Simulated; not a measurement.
# Relaxation around Si on the In site in In₂O₃

Si on the In site in In₂O₃, a crystal with space group R3̄c: charge state +1, in a supercell of 80 atoms. The atoms were relaxed with r²SCAN.

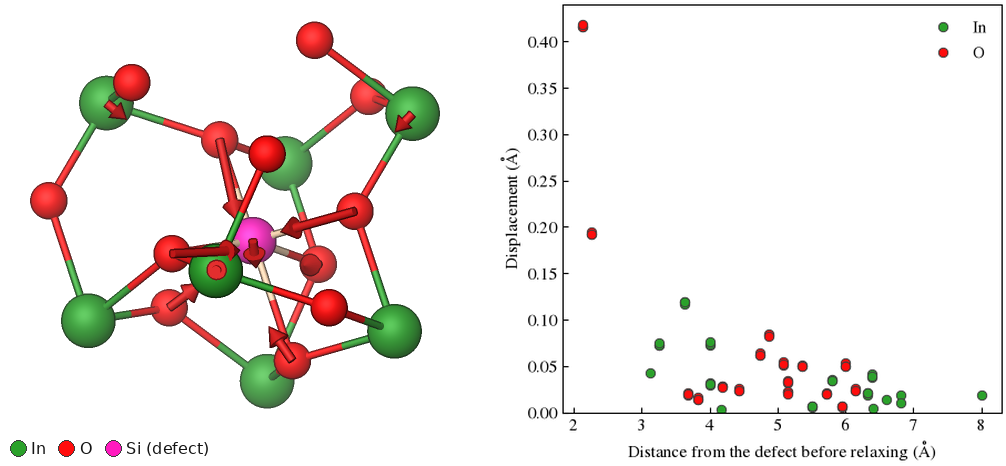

Left: the surroundings of the defect before relaxing, with arrows 4 times as long as the displacements. Right: how far each other atom moves.

The nearest neighbours of the Si atom are six O. Their distance from it shrinks from 2.19 to 1.88 Å on average. Si itself leaves the site's centre by 0.16 Å. The largest displacement of another atom is 0.42 Å; beyond 5.5 Å, half the shortest distance between a defect and its periodic image, no atom moves by more than 0.06 Å.

Measured cost: 5.2 min on 4 threads of Arm Neoverse V1, shared host (relaxation of atoms, r2SCAN, In31SiO48, 80 atoms, charge +1, k-mesh 1×1×1, cutoff 500 eV).
